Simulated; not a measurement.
**AlBH (doublet): PBE0, B3LYP over a scan of the distance Al2–H3, 6-31G**

How well do these functionals follow the top wave-function level for AlBH (doublet) over a scan of the distance Al2–H3?

Computed with an electronic-structure code, Gaussian basis. Level: 6-31G, all electrons in the functionals.

Plan: PBE0, B3LYP, at 1.305 Å; 1.435 Å; 1.601 Å; 1.792 Å; 1.994 Å; 2.161 Å; 2.606 Å; 3.019 Å; 3.467 Å; 4.336 Å; 5.429 Å.

22 further runs of the same task are left out: 4 for a known fault of the program, 13 that didn't finish, 5 set aside as unsound or not needed.

## 1. The geometry

The geometry derives from a PBE0/def2-TZVP stationary point (not a proven minimum). One bond is set to the value named and the two fragments are kept rigid.

3 atoms, charge 0, spin multiplicity 2.

Atoms are counted from 1 here; the program's logs count them from 0.

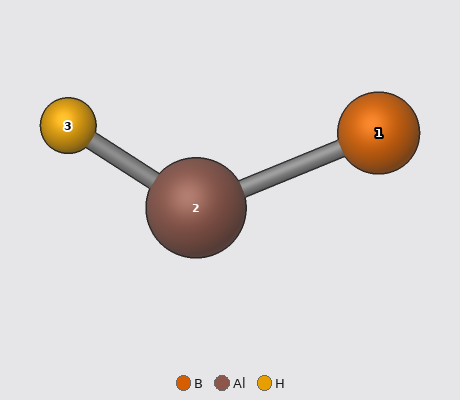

The geometry (boron orange, aluminium brown, hydrogen amber); atoms are numbered from 1 in the order of the file.

No dispersion term is added. B3LYP takes the VWN-RPA correlation.

The geometry shown and the zero of energy belong to the point 1.601 Å. The yardstick, FCI, and other wave-function levels (R restricted, U unrestricted, valence and pair active spaces) come from earlier runs.

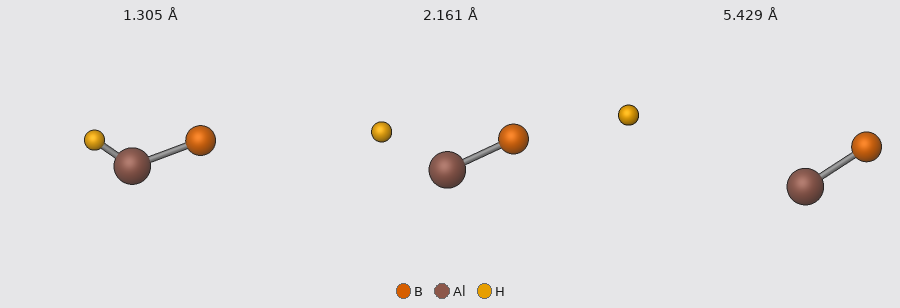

Three points of the scan; sticks are drawn by distance.

## 2. PBE0, 1.305 Å

The input, in.yaml:

```yaml
crystal:
  periodic: [false, false, false]
  atoms:
    - {symbol: B, position_ang: [0.000000, -0.144564, 1.510823]}
    - {symbol: Al, position_ang: [0.000000, 0.091041, -0.552426]}
    - {symbol: H, position_ang: [0.000000, -0.886501, -1.416970]}
basis:
  gaussian: {orbitals: 6-31G}
magnetization: {spin_polarized: true, initial_magnetization: 1}
hamiltonian: {xc: {name: PBE0}}
output: {forces: true, orbitals: {seedname: orbitals}}
```

Started as:

```console
> dft run in.yaml --threads 1 --pin off --events-out ev --progress --plain --max-ram 2393MiB
```

The log of the run:

```text
Functional definition: PBE0
  name "PBE0"
  cite "Adamo & Barone, J. Chem. Phys. 110, 6158 (1999) doi:10.1063/1.478522"
  cite "Perdew, Burke & Ernzerhof, Phys. Rev. Lett. 77, 3865 (1996) doi:10.1103/PhysRevLett.77.3865"
  parent pbe
  parameter a = 0.25
  parameter kappa = 0.804
  parameter beta = 0.06672455060314922
  exchange = (1 - a)*pbe_x(kappa = kappa, mu = beta*pi^2/3) + a*exact_x
  correlation = pbe_c(beta = beta)
296 factors; integrals over basis functions are off by at most 1.2e-4 eV
mean field evaluation 1: about -7277.1437 eV, gradient 6.1e0 eV
mean field evaluation 2: about -7276.4213 eV, gradient 9.6e0 eV
mean field evaluation 4: about -7277.5161 eV, gradient 3.0e-1 eV
mean field evaluation 8: about -7277.5488 eV, gradient 3.8e-1 eV
mean field evaluation 16: about -7277.8525 eV, gradient 2.2e-3 eV
mean field evaluation 32: about -7277.7506 eV, gradient 1.7e-1 eV
mean field evaluation 64: about -7277.8525 eV, gradient 4.4e-4 eV
mean field evaluation 96: about -7277.3399 eV, gradient 3.8e-1 eV
mean field -7277.85253231 eV, -267.4561474568 hartree, gradient 2.6e-6 eV, S^2 1.494420; 10 other end points of the search recorded, 0 dependent functions left out
the calculation of the forces begins
reference -7277.85255884 eV, -267.4561484316 hartree; 10, 9 occupied and 14, 15 virtual orbitals, 296 factors
Total energy: -7277.85255884 eV, -267.4561484316 hartree
Atom 0 at     0.000000    -0.144564     1.510823 Å, force    -0.000000     0.018550     0.072223 eV/Å
Atom 1 at     0.000000     0.091041    -0.552426 Å, force     0.000000     5.424911     4.798565 eV/Å
Atom 2 at     0.000000    -0.886501    -1.416970 Å, force    -0.000000    -5.443461    -4.870788 eV/Å
Dipole moment:    -0.000000     0.060115    -0.226016 e Å
```

Wall time 3.4 s (1 thread of Arm Neoverse V2, shared host).

From the report: ⟨S²⟩ of the determinant 1.494 (pure doublet: 0.75). The determinant is far from a pure spin state, so its energy mixes those of several spin states (harmless only where they are near-degenerate, as at dissociation).

## 3. PBE0, 1.435 Å

The input, in.yaml:

```yaml
crystal:
  periodic: [false, false, false]
  atoms:
    - {symbol: B, position_ang: [0.000000, -0.142034, 1.513061]}
    - {symbol: Al, position_ang: [0.000000, 0.093571, -0.550188]}
    - {symbol: H, position_ang: [0.000000, -0.981351, -1.500856]}
basis:
  gaussian: {orbitals: 6-31G}
magnetization: {spin_polarized: true, initial_magnetization: 1}
hamiltonian: {xc: {name: PBE0}}
output: {orbitals: {seedname: orbitals}}
```

The command is unchanged.

The log of the run, cut to the lines that bear on the results:

```text
Functional definition: PBE0
  name "PBE0"
  cite "Adamo & Barone, J. Chem. Phys. 110, 6158 (1999) doi:10.1063/1.478522"
  cite "Perdew, Burke & Ernzerhof, Phys. Rev. Lett. 77, 3865 (1996) doi:10.1103/PhysRevLett.77.3865"
  parent pbe
[...]
296 factors; integrals over basis functions are off by at most 1.3e-4 eV
[...]
mean field -7278.52031907 eV, -267.4806881675 hartree, gradient 2.6e-6 eV, S^2 1.473206; 10 other end points of the search recorded, 0 dependent functions left out
reference -7278.52034595 eV, -267.4806891554 hartree; 10, 9 occupied and 14, 15 virtual orbitals, 296 factors
Total energy: -7278.52034595 eV, -267.4806891554 hartree
```

It took 3.4 s on 1 thread of Arm Neoverse V2, shared host.

From the report: ⟨S²⟩ of the determinant 1.473 (pure doublet: 0.75). The determinant is far from a pure spin state, so its energy mixes those of several spin states (harmless only where they are near-degenerate, as at dissociation).

## 4. PBE0, 1.601 Å

The input, in.yaml:

```yaml
crystal:
  periodic: [false, false, false]
  atoms:
    - {symbol: B, position_ang: [0.000000, -0.138799, 1.515922]}
    - {symbol: Al, position_ang: [0.000000, 0.096806, -0.547327]}
    - {symbol: H, position_ang: [0.000000, -1.102664, -1.608146]}
basis:
  gaussian: {orbitals: 6-31G}
magnetization: {spin_polarized: true, initial_magnetization: 1}
hamiltonian: {xc: {name: PBE0}}
output: {forces: true, orbitals: {seedname: orbitals}}
```

Same command.

The log of the run, cut to the lines that bear on the results:

```text
Functional definition: PBE0
  name "PBE0"
  cite "Adamo & Barone, J. Chem. Phys. 110, 6158 (1999) doi:10.1063/1.478522"
  cite "Perdew, Burke & Ernzerhof, Phys. Rev. Lett. 77, 3865 (1996) doi:10.1103/PhysRevLett.77.3865"
  parent pbe
[...]
296 factors; integrals over basis functions are off by at most 1.5e-4 eV
[...]
mean field -7278.79473721 eV, -267.4907728481 hartree, gradient 8.9e-6 eV, S^2 1.445326; 7 other end points of the search recorded, 0 dependent functions left out
[...]
reference -7278.79476436 eV, -267.4907738459 hartree; 10, 9 occupied and 14, 15 virtual orbitals, 296 factors
Total energy: -7278.79476436 eV, -267.4907738459 hartree
Atom 0 at     0.000000    -0.138799     1.515922 Å, force     0.000000    -0.046789     0.234439 eV/Å
Atom 1 at     0.000000     0.096806    -0.547327 Å, force    -0.000000     0.303303    -0.042011 eV/Å
Atom 2 at     0.000000    -1.102664    -1.608146 Å, force     0.000000    -0.256514    -0.192428 eV/Å
Dipole moment:    -0.000000     0.129929    -0.146742 e Å
```

It took 2.6 s on 1 thread of Arm Neoverse V2, shared host.

From the report: ⟨S²⟩ of the determinant 1.445 (pure doublet: 0.75). The determinant is far from a pure spin state, so its energy mixes those of several spin states (harmless only where they are near-degenerate, as at dissociation).

## 5. PBE0, 1.792 Å

The input, in.yaml:

```yaml
crystal:
  periodic: [false, false, false]
  atoms:
    - {symbol: B, position_ang: [0.000000, -0.135088, 1.519205]}
    - {symbol: Al, position_ang: [0.000000, 0.100517, -0.544044]}
    - {symbol: H, position_ang: [0.000000, -1.241824, -1.731219]}
basis:
  gaussian: {orbitals: 6-31G}
magnetization: {spin_polarized: true, initial_magnetization: 1}
hamiltonian: {xc: {name: PBE0}}
output: {forces: true, orbitals: {seedname: orbitals}}
```

Launched as before.

The log of the run, cut to the lines that bear on the results:

```text
Functional definition: PBE0
  name "PBE0"
  cite "Adamo & Barone, J. Chem. Phys. 110, 6158 (1999) doi:10.1063/1.478522"
  cite "Perdew, Burke & Ernzerhof, Phys. Rev. Lett. 77, 3865 (1996) doi:10.1103/PhysRevLett.77.3865"
  parent pbe
[...]
296 factors; integrals over basis functions are off by at most 1.5e-4 eV
[...]
mean field -7278.67225099 eV, -267.4862715626 hartree, gradient 2.9e-6 eV, S^2 1.412949; 6 other end points of the search recorded, 0 dependent functions left out
[...]
reference -7278.67227814 eV, -267.4862725603 hartree; 10, 9 occupied and 14, 15 virtual orbitals, 296 factors
Total energy: -7278.67227814 eV, -267.4862725603 hartree
Atom 0 at     0.000000    -0.135088     1.519205 Å, force    -0.000000    -0.086594     0.357030 eV/Å
Atom 1 at     0.000000     0.100517    -0.544044 Å, force     0.000000    -0.914795    -1.313099 eV/Å
Atom 2 at     0.000000    -1.241824    -1.731219 Å, force    -0.000000     1.001389     0.956069 eV/Å
Dipole moment:     0.000000     0.186345    -0.080546 e Å
```

It took 2.5 s on 1 thread of Arm Neoverse V2, shared host.

From the report: ⟨S²⟩ of the determinant 1.413 (pure doublet: 0.75). The determinant is far from a pure spin state, so its energy mixes those of several spin states (harmless only where they are near-degenerate, as at dissociation).

From 1.601 Å: +0.122 eV.

## 6. PBE0, 1.994 Å

The input, in.yaml:

```yaml
crystal:
  periodic: [false, false, false]
  atoms:
    - {symbol: B, position_ang: [0.000000, -0.131157, 1.522681]}
    - {symbol: Al, position_ang: [0.000000, 0.104448, -0.540568]}
    - {symbol: H, position_ang: [0.000000, -1.389206, -1.861565]}
basis:
  gaussian: {orbitals: 6-31G}
magnetization: {spin_polarized: true, initial_magnetization: 1}
hamiltonian: {xc: {name: PBE0}}
output: {forces: true, orbitals: {seedname: orbitals}}
```

Same command.

The log of the run, cut to the lines that bear on the results:

```text
Functional definition: PBE0
  name "PBE0"
  cite "Adamo & Barone, J. Chem. Phys. 110, 6158 (1999) doi:10.1063/1.478522"
  cite "Perdew, Burke & Ernzerhof, Phys. Rev. Lett. 77, 3865 (1996) doi:10.1103/PhysRevLett.77.3865"
  parent pbe
[...]
296 factors; integrals over basis functions are off by at most 1.3e-4 eV
[...]
mean field -7278.30462843 eV, -267.4727616826 hartree, gradient 9.0e-6 eV, S^2 1.379579; 6 other end points of the search recorded, 0 dependent functions left out
[...]
reference -7278.30465562 eV, -267.4727626820 hartree; 10, 9 occupied and 14, 15 virtual orbitals, 296 factors
Total energy: -7278.30465562 eV, -267.4727626820 hartree
Atom 0 at     0.000000    -0.131157     1.522681 Å, force    -0.000000    -0.123905     0.495062 eV/Å
Atom 1 at     0.000000     0.104448    -0.540568 Å, force    -0.000000    -1.424899    -1.957902 eV/Å
Atom 2 at     0.000000    -1.389206    -1.861565 Å, force     0.000000     1.548805     1.462840 eV/Å
Dipole moment:     0.000000     0.249889    -0.002929 e Å
```

It took 2.9 s on 1 thread of Arm Neoverse V2, shared host.

From the report: ⟨S²⟩ of the determinant 1.380 (pure doublet: 0.75). The determinant is far from a pure spin state, so its energy mixes those of several spin states (harmless only where they are near-degenerate, as at dissociation).

From 1.601 Å: +0.490 eV.

## 7. PBE0, 2.161 Å

The input, in.yaml:

```yaml
crystal:
  periodic: [false, false, false]
  atoms:
    - {symbol: B, position_ang: [0.000000, -0.127907, 1.525555]}
    - {symbol: Al, position_ang: [0.000000, 0.107698, -0.537694]}
    - {symbol: H, position_ang: [0.000000, -1.511052, -1.969326]}
basis:
  gaussian: {orbitals: 6-31G}
magnetization: {spin_polarized: true, initial_magnetization: 1}
hamiltonian: {xc: {name: PBE0}}
output: {orbitals: {seedname: orbitals}}
```

Same command.

The log of the run, cut to the lines that bear on the results:

```text
Functional definition: PBE0
  name "PBE0"
  cite "Adamo & Barone, J. Chem. Phys. 110, 6158 (1999) doi:10.1063/1.478522"
  cite "Perdew, Burke & Ernzerhof, Phys. Rev. Lett. 77, 3865 (1996) doi:10.1103/PhysRevLett.77.3865"
  parent pbe
[...]
296 factors; integrals over basis functions are off by at most 1.2e-4 eV
[...]
mean field -7277.92993895 eV, -267.4589920984 hartree, gradient 9.8e-6 eV, S^2 1.355049; 8 other end points of the search recorded, 0 dependent functions left out
reference -7277.92996605 eV, -267.4589930941 hartree; 10, 9 occupied and 14, 15 virtual orbitals, 296 factors
Total energy: -7277.92996605 eV, -267.4589930941 hartree
```

It took 2.9 s on 1 thread of Arm Neoverse V2, shared host.

From the report: ⟨S²⟩ of the determinant 1.355 (pure doublet: 0.75). The determinant is far from a pure spin state, so its energy mixes those of several spin states (harmless only where they are near-degenerate, as at dissociation).

From 1.601 Å: +0.865 eV.

## 8. PBE0, 2.606 Å

The input, in.yaml:

```yaml
crystal:
  periodic: [false, false, false]
  atoms:
    - {symbol: B, position_ang: [0.000000, -0.119248, 1.533213]}
    - {symbol: Al, position_ang: [0.000000, 0.116357, -0.530036]}
    - {symbol: H, position_ang: [0.000000, -1.835730, -2.256474]}
basis:
  gaussian: {orbitals: 6-31G}
magnetization: {spin_polarized: true, initial_magnetization: 1}
hamiltonian: {xc: {name: PBE0}}
output: {forces: true, orbitals: {seedname: orbitals}}
```

Same command.

The log of the run, cut to the lines that bear on the results:

```text
Functional definition: PBE0
  name "PBE0"
  cite "Adamo & Barone, J. Chem. Phys. 110, 6158 (1999) doi:10.1063/1.478522"
  cite "Perdew, Burke & Ernzerhof, Phys. Rev. Lett. 77, 3865 (1996) doi:10.1103/PhysRevLett.77.3865"
  parent pbe
[...]
296 factors; integrals over basis functions are off by at most 1.6e-4 eV
[...]
mean field -7277.00302248 eV, -267.4249285465 hartree, gradient 8.6e-6 eV, S^2 1.488086; 9 other end points of the search recorded, 0 dependent functions left out
[...]
reference -7277.00304947 eV, -267.4249295381 hartree; 10, 9 occupied and 14, 15 virtual orbitals, 296 factors
Total energy: -7277.00304947 eV, -267.4249295381 hartree
Atom 0 at     0.000000    -0.119248     1.533213 Å, force     0.000000    -0.222480     1.052531 eV/Å
Atom 1 at     0.000000     0.116357    -0.530036 Å, force    -0.000000    -0.846879    -2.106395 eV/Å
Atom 2 at     0.000000    -1.835730    -2.256474 Å, force     0.000000     1.069359     1.053864 eV/Å
Dipole moment:     0.000000     0.370064     0.160840 e Å
```

Wall time 3.6 s (1 thread of Arm Neoverse V2, shared host).

From the report: ⟨S²⟩ of the determinant 1.488 (pure doublet: 0.75). The determinant is far from a pure spin state, so its energy mixes those of several spin states (harmless only where they are near-degenerate, as at dissociation).

From 1.601 Å: +1.792 eV.

## 9. PBE0, 3.019 Å

The input, in.yaml:

```yaml
crystal:
  periodic: [false, false, false]
  atoms:
    - {symbol: B, position_ang: [0.000000, -0.111211, 1.540321]}
    - {symbol: Al, position_ang: [0.000000, 0.124394, -0.522928]}
    - {symbol: H, position_ang: [0.000000, -2.137061, -2.522974]}
basis:
  gaussian: {orbitals: 6-31G}
magnetization: {spin_polarized: true, initial_magnetization: 1}
hamiltonian: {xc: {name: PBE0}}
output: {orbitals: {seedname: orbitals}}
```

Same command.

The log of the run, cut to the lines that bear on the results:

```text
Functional definition: PBE0
  name "PBE0"
  cite "Adamo & Barone, J. Chem. Phys. 110, 6158 (1999) doi:10.1063/1.478522"
  cite "Perdew, Burke & Ernzerhof, Phys. Rev. Lett. 77, 3865 (1996) doi:10.1103/PhysRevLett.77.3865"
  parent pbe
[...]
296 factors; integrals over basis functions are off by at most 1.8e-4 eV
[...]
mean field -7276.62869485 eV, -267.4111722595 hartree, gradient 7.1e-6 eV, S^2 1.750147; 12 other end points of the search recorded, 0 dependent functions left out
reference -7276.62872266 eV, -267.4111732817 hartree; 10, 9 occupied and 14, 15 virtual orbitals, 296 factors
Total energy: -7276.62872266 eV, -267.4111732817 hartree
```

Run time: 7 s. Hardware: 1 thread of Arm Neoverse V2, shared host.

From the report: ⟨S²⟩ of the determinant 1.750 (pure doublet: 0.75). The determinant is far from a pure spin state, so its energy mixes those of several spin states (harmless only where they are near-degenerate, as at dissociation).

From 1.601 Å: +2.166 eV.

## 10. PBE0, 3.467 Å

The input, in.yaml:

```yaml
crystal:
  periodic: [false, false, false]
  atoms:
    - {symbol: B, position_ang: [0.000000, -0.102494, 1.548031]}
    - {symbol: Al, position_ang: [0.000000, 0.133111, -0.515218]}
    - {symbol: H, position_ang: [0.000000, -2.463929, -2.812057]}
basis:
  gaussian: {orbitals: 6-31G}
magnetization: {spin_polarized: true, initial_magnetization: 1}
hamiltonian: {xc: {name: PBE0}}
output: {forces: true, orbitals: {seedname: orbitals}}
```

The command is unchanged.

The log of the run, cut to the lines that bear on the results:

```text
Functional definition: PBE0
  name "PBE0"
  cite "Adamo & Barone, J. Chem. Phys. 110, 6158 (1999) doi:10.1063/1.478522"
  cite "Perdew, Burke & Ernzerhof, Phys. Rev. Lett. 77, 3865 (1996) doi:10.1103/PhysRevLett.77.3865"
  parent pbe
[...]
297 factors; integrals over basis functions are off by at most 1.9e-4 eV
[...]
mean field -7276.52449828 eV, -267.4073431062 hartree, gradient 2.7e-7 eV, S^2 1.896472; 13 other end points of the search recorded, 0 dependent functions left out
[...]
reference -7276.52452720 eV, -267.4073441690 hartree; 10, 9 occupied and 14, 15 virtual orbitals, 297 factors
Total energy: -7276.52452720 eV, -267.4073441690 hartree
Atom 0 at     0.000000    -0.102494     1.548031 Å, force    -0.000000    -0.041189     0.107611 eV/Å
Atom 1 at     0.000000     0.133111    -0.515218 Å, force    -0.000000    -0.010033    -0.175874 eV/Å
Atom 2 at     0.000000    -2.463929    -2.812057 Å, force    -0.000000     0.051222     0.068263 eV/Å
Dipole moment:     0.000000     0.145592    -0.197263 e Å
```

Run time: 7.5 s. Hardware: 1 thread of Arm Neoverse V2, shared host.

From the report: ⟨S²⟩ of the determinant 1.896 (pure doublet: 0.75). The determinant is far from a pure spin state, so its energy mixes those of several spin states (harmless only where they are near-degenerate, as at dissociation).

From 1.601 Å: +2.270 eV.

Orbitals, density, ELF and potential are computed afterwards from the orbital file.

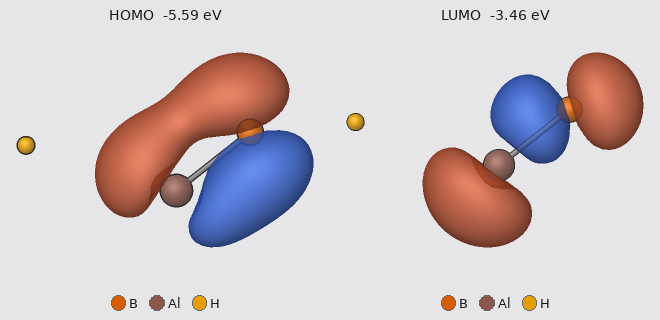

Frontier orbitals at PBE0/6-31G (alpha spin); each surface holds 70 % of the orbital's density, blue and red mark the sign.

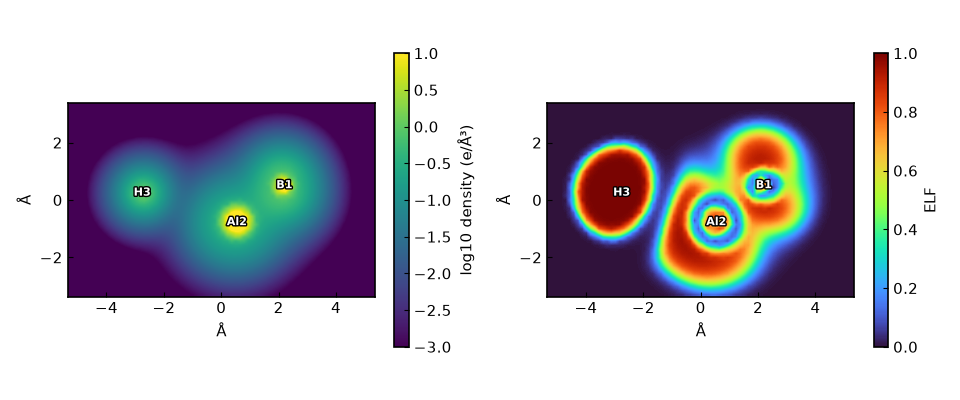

Density (left) and ELF (right) in a plane through or near 3 of the atoms.

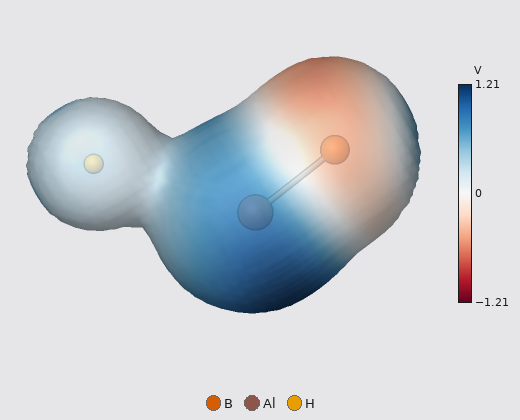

Electrostatic potential on the surface of density 0.002 e/bohr³; red is low, blue high. It runs from -0.53 V near B1 to 1.21 V near Al2.

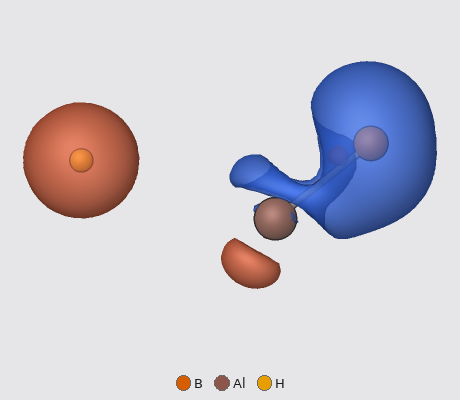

Spin density at ±0.05 e/Å³ (alpha excess blue, beta excess red).

## 11. PBE0, 4.336 Å

The input, in.yaml:

```yaml
crystal:
  periodic: [false, false, false]
  atoms:
    - {symbol: B, position_ang: [0.000000, -0.085584, 1.562986]}
    - {symbol: Al, position_ang: [0.000000, 0.150021, -0.500263]}
    - {symbol: H, position_ang: [0.000000, -3.097964, -3.372802]}
basis:
  gaussian: {orbitals: 6-31G}
magnetization: {spin_polarized: true, initial_magnetization: 1}
hamiltonian: {xc: {name: PBE0}}
output: {orbitals: {seedname: orbitals}}
```

The command is unchanged.

The log of the run, cut to the lines that bear on the results:

```text
Functional definition: PBE0
  name "PBE0"
  cite "Adamo & Barone, J. Chem. Phys. 110, 6158 (1999) doi:10.1063/1.478522"
  cite "Perdew, Burke & Ernzerhof, Phys. Rev. Lett. 77, 3865 (1996) doi:10.1103/PhysRevLett.77.3865"
  parent pbe
[...]
297 factors; integrals over basis functions are off by at most 1.2e-4 eV
[...]
mean field -7276.50161795 eV, -267.4065022699 hartree, gradient 6.6e-6 eV, S^2 1.950573; 12 other end points of the search recorded, 0 dependent functions left out
reference -7276.50164877 eV, -267.4065034025 hartree; 10, 9 occupied and 14, 15 virtual orbitals, 297 factors
Total energy: -7276.50164877 eV, -267.4065034025 hartree
```

It took 5.5 s on 1 thread of Arm Neoverse V2, shared host.

From the report: ⟨S²⟩ of the determinant 1.951 (pure doublet: 0.75). The determinant is far from a pure spin state, so its energy mixes those of several spin states (harmless only where they are near-degenerate, as at dissociation).

From 1.601 Å: +2.293 eV.

## 12. PBE0, 5.429 Å

The input, in.yaml:

```yaml
crystal:
  periodic: [false, false, false]
  atoms:
    - {symbol: B, position_ang: [0.000000, -0.064315, 1.581796]}
    - {symbol: Al, position_ang: [0.000000, 0.171290, -0.481453]}
    - {symbol: H, position_ang: [0.000000, -3.895434, -4.078089]}
basis:
  gaussian: {orbitals: 6-31G}
magnetization: {spin_polarized: true, initial_magnetization: 1}
hamiltonian: {xc: {name: PBE0}}
output: {orbitals: {seedname: orbitals}}
```

Launched as before.

The log of the run, cut to the lines that bear on the results:

```text
Functional definition: PBE0
  name "PBE0"
  cite "Adamo & Barone, J. Chem. Phys. 110, 6158 (1999) doi:10.1063/1.478522"
  cite "Perdew, Burke & Ernzerhof, Phys. Rev. Lett. 77, 3865 (1996) doi:10.1103/PhysRevLett.77.3865"
  parent pbe
[...]
296 factors; integrals over basis functions are off by at most 1.6e-4 eV
[...]
mean field -7276.49363163 eV, -267.4062087777 hartree, gradient 3.2e-6 eV, S^2 1.954420; 12 other end points of the search recorded, 0 dependent functions left out
reference -7276.49366500 eV, -267.4062100041 hartree; 10, 9 occupied and 14, 15 virtual orbitals, 296 factors
Total energy: -7276.49366500 eV, -267.4062100041 hartree
```

Run time: 13 s. Hardware: 1 thread of Arm Neoverse V2, shared host.

From the report: ⟨S²⟩ of the determinant 1.954 (pure doublet: 0.75). The determinant is far from a pure spin state, so its energy mixes those of several spin states (harmless only where they are near-degenerate, as at dissociation).

From 1.601 Å: +2.301 eV.

(Continued in part 2 of 2.)
